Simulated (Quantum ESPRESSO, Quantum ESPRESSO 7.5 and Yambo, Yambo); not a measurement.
# PbO (Massicot): Bethe-Salpeter spectra with Yambo

Aim: the absorption spectrum of PbO (Massicot) with electron-hole interaction, and what each part of the kernel does.

Main program and level: Quantum ESPRESSO 7.5 and Yambo 5.3.0; PBEsol and many-body steps on it, plane waves.

## 1. Starting point

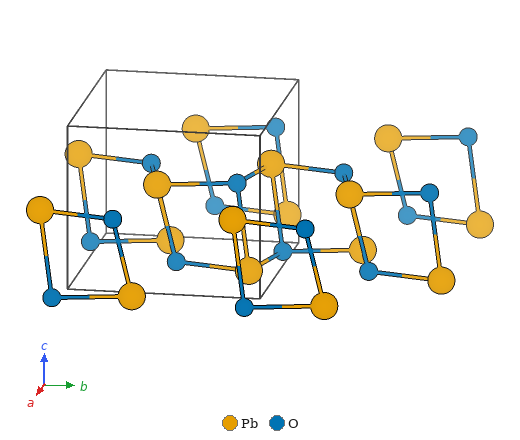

The starting structure, seen slightly off an axis (lead orange, oxygen blue). 2×2×1 cells are drawn.

The cell and positions come from the Crystallography Open Database and are kept as given unless a step says otherwise. Spin-orbit coupling is left out unless a step names it.

## 2. Empty states on the mesh, 2×2×4 mesh, 282 bands

This step: Quantum ESPRESSO 7.5; DFT, PBEsol, plane waves, norm-conserving pseudopotentials.

The sums over transitions need many empty states on a uniform mesh; this step solves for them.

File pw.in:

```
&control
  calculation = 'nscf'
  prefix = 'x'
  outdir = 'o'
  pseudo_dir = 'pseudo'
/
&system
  ibrav = 0
  nat = 8
  ntyp = 2
  ecutwfc = 76.0
  nbnd = 282
  force_symmorphic = .true.
/
&electrons
  conv_thr = 1e-9
  electron_maxstep = 80
  diago_full_acc = .true.
  diago_thr_init = 5e-6
/
ATOMIC_SPECIES
  Pb 207.2 Pb.upf
  O 15.999 O.upf
CELL_PARAMETERS angstrom
  5.8931000000 0.0000000000 0.0000000000
  0.0000000000 5.4904000000 0.0000000000
  0.0000000000 0.0000000000 4.7528000000
ATOMIC_POSITIONS crystal
  Pb 0.2297000000 0.9884000000 0.2500000000
  Pb 0.7703000000 0.0116000000 0.7500000000
  Pb 0.2297000000 0.5116000000 0.7500000000
  Pb 0.7703000000 0.4884000000 0.2500000000
  O 0.8653000000 0.0917000000 0.2500000000
  O 0.1347000000 0.9083000000 0.7500000000
  O 0.8653000000 0.4083000000 0.7500000000
  O 0.1347000000 0.5917000000 0.2500000000
K_POINTS automatic
  2 2 4 0 0 0
```

Command:

```console
OMP_NUM_THREADS=1 mpirun -n 4 pw.x -nk 4 -in pw.in > pw.out
```

Output:

```text
Program PWSCF v.7.5 starts

     This program is part of the open-source Quantum ESPRESSO suite
     for quantum simulation of materials; please cite
         "P. Giannozzi et al., J. Phys.:Condens. Matter 21 395502 (2009);
         "P. Giannozzi et al., J. Phys.:Condens. Matter 29 465901 (2017);
         "P. Giannozzi et al., J. Chem. Phys. 152 154105 (2020);
     in publications or presentations arising from this work. More details at

     Atomic positions and unit cell read from directory:
     o/x.save/

     Message from routine setup:
[...]
-127.9979-127.9979-127.9979-127.9979 -69.6594 -69.6594 -69.6593 -69.6593
[...]
22.8954  22.8954  24.7476  24.7476  25.1554  25.1554  25.5333  25.5333
     [... 24 further rows ...]
    74.4284  74.4284  75.3564  75.3564  75.8249  75.8249  76.1658  76.1658
    77.1894  77.1895

          k = 0.0000-0.5367 0.0000 ( 11636 PWs)   bands (ev):

     [... further k-points ...]

     highest occupied, lowest unoccupied level (ev):    10.1234   12.4831

     XML data file, pseudopotentials, collected wavefunctions

=------------------------------------------------------------------------------=
   JOB DONE.
=------------------------------------------------------------------------------=
```

The job ended after 2.3 min (4 MPI ranks of Arm Neoverse V1, shared host; peak memory 1.4 GiB).

Numbers from this step:

```
gap                                                           : 2.360 eV
k of the valence top                                          : -0.5, 0, 0
k of the conduction bottom                                    : -0.5, -0.5, 0.25
least direct gap                                              : 2.785 eV
k points computed                                             : 12
lowest point of the top converged band, above the valence top : 66.2697 eV
```

On this mesh the gap is 2.360 eV.

The density comes from a self-consistent run that is not shown.

## 3. Conversion and set-up

This step: Yambo 5.3.0; conversion and set-up on PBEsol, plane waves, norm-conserving pseudopotentials.

The states are converted to the many-body program's format and the q mesh is built.

Command:

```console
(cd o/x.save; p2y > p2y.log; mv SAVE ../..); yambo > setup.log
```

Output:

```text
 Yambo, version 5.3.0

 [02] CORE Variables Setup
 =========================

  [02.01] Unit cells
  ==================

  Cell kind             :  Unknown
  Atoms in the cell     :  Pb  O
  number of Pb atoms    :   4
  number of O  atoms    :   4

  List of atomic masses
  Mass of Pb    :  207.2000
  Mass of O     :  15.99900

  List of atomic coordinates    : [cc]
  Pb1       :   2.55802  10.25500   2.24537  order 1
  Pb2       :  8.578327  0.120354  6.736118  order 2
  Pb3       :  2.558018  5.308030  6.736118  order 3
  Pb4       :  8.578327  5.067322  2.245373  order 4
[...]
K/Q-points units:
 rlu = crystal or reduced units; cc = cartesian coordinates; iku = interal k-units

 Q [ 1]         [rlu]:  0.000000  0.000000  0.000000
 Q [ 2]         [rlu]:  0.000000  0.000000  0.250000
 Q [ 3]         [rlu]:  0.000000  0.000000 -0.500000
[...]
Q [ 8]         [rlu]: -0.500000  0.000000  0.250000
 Q [ 9]         [rlu]: -0.500000  0.000000 -0.500000
 Q [10]         [rlu]: -0.500000 -0.500000  0.000000
 Q [11]         [rlu]: -0.500000 -0.500000  0.250000
 Q [12]         [rlu]: -0.500000 -0.500000 -0.500000

  [03.01] X indexes
  =================

   [03.01.01] Sigma indexes
   ========================

 [06] Game Over & Game summary
```

Hardware: 1 MPI rank.

## 4. Screening and self-energy, 2×2×4 mesh, 282 bands, screening to 149.7 eV

Now the one-shot GW correction: screening in the RPA, then the self-energy of the levels asked for.

This step: G0W0 on PBEsol, plane waves, norm-conserving pseudopotentials.

File gw1.in:

```
HF_and_locXC
gw0
dyson
ppa
em1d
rim_cut
RandQpts= 1000000
RandGvec= 1 RL
EXXRLvcs= 76 Ry
VXCRLvcs= 304 Ry
Chimod= "HARTREE"
% BndsRnXp
 1 | 282 |
%
NGsBlkXp= 11 Ry
% LongDrXp
 1 | 1 | 1 |
%
% GbndRnge
 1 | 282 |
%
DysSolver= "n"
ExtendOut
PPAPntXp= 27.21138 eV
% QPkrange
 7 | 7 | 55 | 58 |
 11 | 11 | 55 | 58 |
 1 | 1 | 55 | 58 |
%
```

Command:

```console
OMP_NUM_THREADS=2 mpirun -n 2 yambo -F gw1.in -J gw1 -C gw1 > gw1.log
```

Output:

```text
 Yambo, version 5.3.0

 [02] CORE Variables Setup
 =========================

  [... cell, symmetries and grids as in the set-up ...]

  [02.05] Energies & Occupations
  ==============================

  [X] === General ===
  [X] Electronic Temperature                        :  0.000000  0.000000 [eV K]
  [X] Bosonic    Temperature                        :  0.000000  0.000000 [eV K]
  [X] Finite Temperature mode                       : no
  [X] El. density                                   :  0.72832E+24 [cm-3]
[...]
QP @ state[ 2 ] b range                          :   55   58
   QP @ state[ 3 ] K range                          :  11  11
   QP @ state[ 3 ] b range                          :   55   58
   GF energies kind                                 : Perdew, Burke & Ernzerhof SOL(X)+Perdew, Burke & Ernzerhof SOL(C)
   GF WF`s kind                                     : Perdew, Burke & Ernzerhof SOL(X)+Perdew, Burke & Ernzerhof SOL(C)
   Xs energies kind                                 : Perdew, Burke & Ernzerhof SOL(X)+Perdew, Burke & Ernzerhof SOL(C)
   Xs WF`s kind                                     : Perdew, Burke & Ernzerhof SOL(X)+Perdew, Burke & Ernzerhof SOL(C)

 [11] Game Over & Game summary
```

Hardware: 2 MPI ranks.

Numbers from this step:

```yaml
g0w0_gap_on_the_points_computed: 2.926 eV
starting_gap_on_the_mesh: 2.360 eV
k_of_the_valence_top: 0, 0, 0
k_of_the_conduction_bottom: -0.5, -0.5, 0.25
least_direct_g0w0_gap_on_the_computed_points: 3.372 eV
```

The gap on the mesh goes from 2.36 eV to 2.93 eV, a correction of +0.57 eV.

The gap opens by 0.567 eV; the next steps shift the empty bands rigidly by 0.587 eV, the correction at the start's least direct gap.

## 5. Excitons

Optical absorption needs the electron-hole interaction, solved here in a basis of vertical transitions on the mesh.

This step: Bethe-Salpeter equation on PBEsol with a scissors shift, plane waves, norm-conserving pseudopotentials.

File bse3.in:

```
optics
bss
bse
em1s
dipoles
rim_cut
RandQpts= 1000000
RandGvec= 1 RL
Chimod= "HARTREE"
BSKmod= "SEX"
BSEmod= "resonant"
BSSmod= "d"
BSENGexx= 30 Ry
BSENGBlk= 6 Ry
% BSEQptR
 1 | 1 |
%
% BSEBands
 45 | 64 |
%
% BEnRange
 0 | 8 | eV
%
% BDmRange
 0.1 | 0.1 | eV
%
BEnSteps= 161
% BLongDir
 1 | 0 | 0 |
%
% BndsRnXs
 1 | 161 |
%
NGsBlkXs= 6 Ry
% LongDrXs
 1 | 1 | 1 |
%
% KfnQP_E
 0.587 | 1.0 | 1.0 |
%
WRbsWF
```

Command:

```console
OMP_NUM_THREADS=2 mpirun -n 2 yambo -F bse3.in -J bse3 -C bse3 > bse3.log
```

Output:

```text
 Yambo, version 5.3.0

 [02] CORE Variables Setup
 =========================

  [... cell, symmetries and grids as in the set-up ...]

  [02.05] Energies & Occupations
  ==============================

  [X] === General ===
  [X] Electronic Temperature                        :  0.000000  0.000000 [eV K]
  [X] Bosonic    Temperature                        :  0.000000  0.000000 [eV K]
  [X] Finite Temperature mode                       : no
  [X] El. density                                   :  0.72832E+24 [cm-3]
  [X] Fermi Level                                   :  10.12344 [eV]

  [X] === Gaps and Widths ===
  [X] Conduction Band Min                           :  2.359628 [eV]
  [X] Valence Band Max                              :  0.000000 [eV]
  [X] Filled Bands                                  :   56
  [X] Empty Bands                                   :   57  282
  [X] Direct Gap                                    :  2.785364 [eV]
  [X] Direct Gap localized at k                     :  11
  [X] Indirect Gap                                  :  2.359628 [eV]
  [X] Indirect Gap between kpts                     :   7  11
  [X] Last valence band width                       :  0.774453 [eV]
  [X] 1st conduction band width                     :  1.772513 [eV]

 [03] Transferred momenta grid and indexing
 ==========================================

 [BZ sampling] Q-grid is User defined and/or read from the database

 IBZ Q-points                                      :  12
 BZ  Q-points                                      :  16

 K/Q-points units:
 rlu = crystal or reduced units; cc = cartesian coordinates; iku = interal k-units

 Q [ 1]         [rlu]:  0.000000  0.000000  0.000000
 Q [ 2]         [rlu]:  0.000000  0.000000  0.250000
 Q [ 3]         [rlu]:  0.000000  0.000000 -0.500000
 Q [ 4]         [rlu]:  0.000000 -0.500000  0.000000
 Q [ 5]         [rlu]:  0.000000 -0.500000  0.250000
 Q [ 6]         [rlu]:  0.000000 -0.500000 -0.500000
 Q [ 7]         [rlu]: -0.500000  0.000000  0.000000
 Q [ 8]         [rlu]: -0.500000  0.000000  0.250000
 Q [ 9]         [rlu]: -0.500000  0.000000 -0.500000
 Q [10]         [rlu]: -0.500000 -0.500000  0.000000
 Q [11]         [rlu]: -0.500000 -0.500000  0.250000
 Q [12]         [rlu]: -0.500000 -0.500000 -0.500000

  [03.01] X + BSE indexes
  =======================

   [03.01.01] Sigma indexes
   ========================

 [04] Coloumb potential Random Integration (RIM)
 ===============================================

  [04.01] RIM initialization
  ==========================

  * Diagonal components only detected *

  8 x (sBL volume)        :  0.119513 [a.u.]
  sBZ random points       :  1000000
  Points outside the sBZ  :   7992674
  RL volume               :  0.239026 [a.u.]
  Integrated volume       :  0.239245 [a.u.]

  [04.02] RIM integrals
  =====================

  Gamma point sphere radius             :  0.089349 [a.u.]
  Points outside the sphere             :   800059
  [Int_sBZ(q=0) 1/q^2]*(Vol_sBZ)^(-1/3) =:  7.447063
                                 should be <:  7.795600

  Summary of Coulomb integrals for non-metallic bands |Q|[au] RIM/Bare

  Q [1] 0.100000E-4 0.955291 * Q [2] 0.174893 0.809403
  Q [7] 0.282103 1.103457 * Q [4] 0.302794 1.141031
  Q [8] 0.331918 1.044281 * Q [5] 0.349673 1.068273
  Q [3] 0.349785 0.947418 * Q [10] 0.413843 1.084788
  Q [11] 0.449281 1.052963 * Q [9] 0.449368 0.999957
  Q [6] 0.462638 1.010451 * Q [12] 0.541863 1.016934

 [WARNING] [Xs] User bands 1-161 break level degeneracy

 [05] External/Internal QP corrections
 =====================================

 [QP_apply] Action to be applied: USER defined scissor

  [05.01]  QP corrections report
  ==============================

  [K+QP] === General ===
  [K+QP] Electronic Temperature                     :  0.000000  0.000000 [eV K]
  [K+QP] Bosonic    Temperature                     :  0.000000  0.000000 [eV K]
  [K+QP] Finite Temperature mode                    : no
  [K+QP] El. density                                :  0.72832E+24 [cm-3]
[...]
[K+QP] Direct Gap                                 :  3.372364 [eV]
  [K+QP] Direct Gap localized at k                  :  11
  [K+QP] Indirect Gap                               :  2.946628 [eV]
  [K+QP] Indirect Gap between kpts                  :   7  11
  [K+QP] Last valence band width                    :  0.774453 [eV]
  [K+QP] 1st conduction band width                  :  1.772513 [eV]

  [coarse-grid] Minimum Bare Gap        [ev]:  2.359628
  [coarse-grid] Minimum Gap Correction  [ev]:  0.587000

  Eqp @ K [ 1]
  -138.1214 -138.1213 -138.1213 -138.1213  -79.7832  -79.7832  -79.7824  -79.7822
  -79.77831 -79.77782 -79.77749 -79.77704 -79.72738 -79.72693 -79.72672 -79.72656
  -17.59047 -17.47846 -17.37266 -17.27017 -15.42533 -15.36792 -15.36535 -15.35816
  -15.32340 -15.28049 -15.26990 -15.22354 -15.18967 -15.17334 -15.13706 -15.13046
  -15.11212 -15.10119 -15.09576 -15.07168 -15.05493 -14.03129 -14.00868 -13.93530
  -6.900042 -6.477887 -6.122090 -5.467876 -4.596166 -3.976179 -3.963358 -2.823617
[...]
Eqp @ K [ 2]
[...]
Eqp @ K [ 3]
[...]
Eqp @ K [ 4]
[...]
Eqp @ K [ 5]
[...]
Eqp @ K [ 6]
[...]
Eqp @ K [ 7]
[...]
Eqp @ K [ 8]
[...]
Eqp @ K [ 9]
[...]
13.01686  13.01686  13.99654  13.99654  14.78608  14.78608  15.34144  15.34144
     [... 41 further rows ...]
   22.53984  22.53984  22.53984  22.53984  23.57947  23.57947  23.57947  23.57947
   25.15934  25.15934  25.15934  25.15934  25.82655  25.82655  25.82656  25.82656

 [06] Dipoles
 ============

  [06.01] Setup: observables and procedures
  =========================================

  [WARNING] [x,Vnl] slows the Dipoles computation. To neglect it rename the ns.kb_pp file

  [WARNING] [r,Vnl^pseudo] included in position and velocity dipoles.

  [WARNING] In case H contains other non local terms, these are neglected

 [07] Static Dielectric Matrix
 =============================

 [WR./bse3//ndb.em1s]------------------------------------------------------------
  Brillouin Zone Q/K grids (IBZ/BZ)                :  12  16  12  16
  RL vectors                                       :  13905 [WF]
  Coulomb cutoff potential                         : none
  Electronic Temperature                           :  0.000000 [K]
  Bosonic    Temperature                           :  0.000000 [K]
  Static diel. fun.  energies                      : Perdew, Burke & Ernzerhof SOL(X)+Perdew, Burke & Ernzerhof SOL(C)
  wavefunctions                                    : Perdew, Burke & Ernzerhof SOL(X)+Perdew, Burke & Ernzerhof SOL(C)
  Global Gauge                                     : length
  X matrix size                                    :  263
  X band range                                     :    1  161
  X e/h energy range                               : -1.000000 -1.000000 [eV]
  X Time ordering                                  : T
  X Hxc Kernel                                     : HARTREE
  X Drude frequency                                :  0.000000  0.000000
  X poles                                          :  100.0000 [o/o]
  RL vectors in the sum                            :  13905
  [r,Vnl] included                                 : yes
  Field direction                                  :  0.577350E-5  0.577350E-5  0.577350E-5
  BZ energy Double Grid                            : no
  BZ energy DbGd points                            : 0
  BZ Q point size factor                           : -1.000000
  X Optical Averaged directions                    : none

 [08] Bethe Salpeter Equation driver
 ===================================

  [08.01] Bethe Salpeter Equation @q1
  ===================================

   [08.01.01] Transition pre-analysis @q1
   ======================================

   [08.01.02] Transition Groups build-up @q1
   =========================================

   [BSK] Transition groups (total):  24
   [BSK] Size (resonant):  1536
   [BSK]         (total):  1536
   [BSK] N. of matrices :  1

   [08.01.03] Loading Dipoles @q1
   ==============================

   [08.01.04] Independent Particles properties @q1
   ===============================================

   ==========================================================

   [BSE] Exchange components :  2875
   [BSE] Correlation components :   263   735

    [08.01.05.01] Screened interaction header I/O
    =============================================

    [08.01.05.02] Main kernel loop
    ==============================

    [08.01.05.03] Wave-Function Phases
    ==================================

    [BSE] WF phases found       :  70.83333 [o/o]

   [08.01.06] BSE solver(s) @q1
   ============================

   [08.01.07] Diago Solver @q1
   ===========================

 [11] Game Over & Game summary
```

Hardware: 2 MPI ranks.

This step gave:

```
transitions in the window                                      : 1536
direct gap of the transition levels                            : 3.372 eV
lowest state                                                   : 2.977 eV
first strong exciton (over a fiftieth of the strongest listed) : 2.977 eV
binding of the lowest state below the direct gap               : 0.3954 eV
Coulomb term of one mesh cell                                  : 0.4620 eV
```

The binding is 0.86 times the screened Coulomb term of one mesh cell (0.46 eV), so it is not shown settled.

The lowest state lies at 2.977 eV, 0.395 eV under the direct gap.

Lines within 3 meV are set at the lowest of them, and the highest group, which the list may cut short, is left out; lines within 3 meV are set at the lowest of them, and the highest group, which the list may cut short, is left out. Exciton lines, with heights relative to the strongest:

```
position (eV)  lines merged  strength, relative
        2.977             4                  17
        2.988             1                  34
        2.993             4                  75
        3.180             3                 0.5
        3.189             1                 0.0
        3.195             1                 0.7
        3.202             1                 0.1
        3.208             1                 0.1
        3.225             3                 100
        3.232             2                 4.2
        3.246             1                 0.0
```

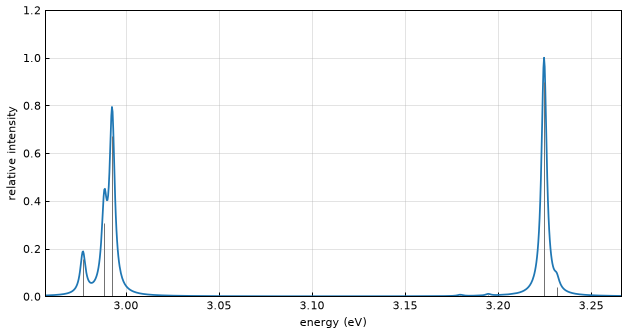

The exciton spectrum, broadened with Lorentzians of width 0.0034 eV; bars mark the lines.

The ε₂ has structure finer than the step of the table below, so its rows give means over 0.5 eV, whole bins alone (the curve runs from 0 to 8 eV). Peaks (eV: height): BSE 3.25: 13.3, 3.75: 21.4, 5.35: 8.56, 7.65: 5.56; no electron-hole interaction 3.60: 9.85, 4.25: 10.8, 5.30: 9.01, 6.10: 15.3, 6.50: 8.53, 7.00: 10.2.

Field along x; broadening 0.1 eV; transition window only. Limits: finite bands, cutoff and mesh; no spin-orbit coupling; coarse k mesh; exciton not shown settled in the k mesh. The ε₂ by photon energy; means over each step:

```
photon energy (eV)     BSE  no electron-hole interaction
               0.5  0.0798                        0.0554
               1.0   0.111                        0.0717
               1.5   0.168                        0.0977
               2.0   0.299                         0.145
               2.5   0.847                         0.255
               3.0    7.05                         0.835
               3.5    10.7                          5.86
               4.0    11.1                          5.61
               4.5    5.07                          8.50
               5.0    5.74                          6.98
               5.5    7.11                          8.26
               6.0    4.65                          10.3
               6.5    5.23                          7.11
               7.0    3.31                          7.95
               7.5    4.13                          3.68
```

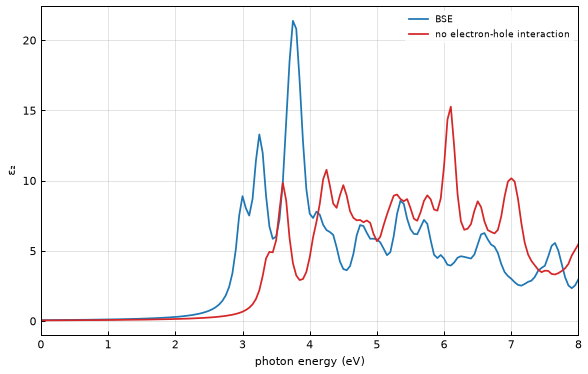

ε₂, plotted against photon energy.

(Continued in part 2 of 3.)

[Paths, hosts, dates, memory and timing lines, banners, echoed tables and standing remarks are left out of the program output.]

[Logs are printed without paths, hosts, clocks, repeated set-up lines and the standing remarks that a program may print on its own settings, such as how far it seeks lower states.]

[Runs of the session that timed out or met a known fault of the program may be left out.]

[Hosts, paths, dates, database ids (printed as entryN), source tags and the programs' standing remarks are cut or masked in the printed files.]
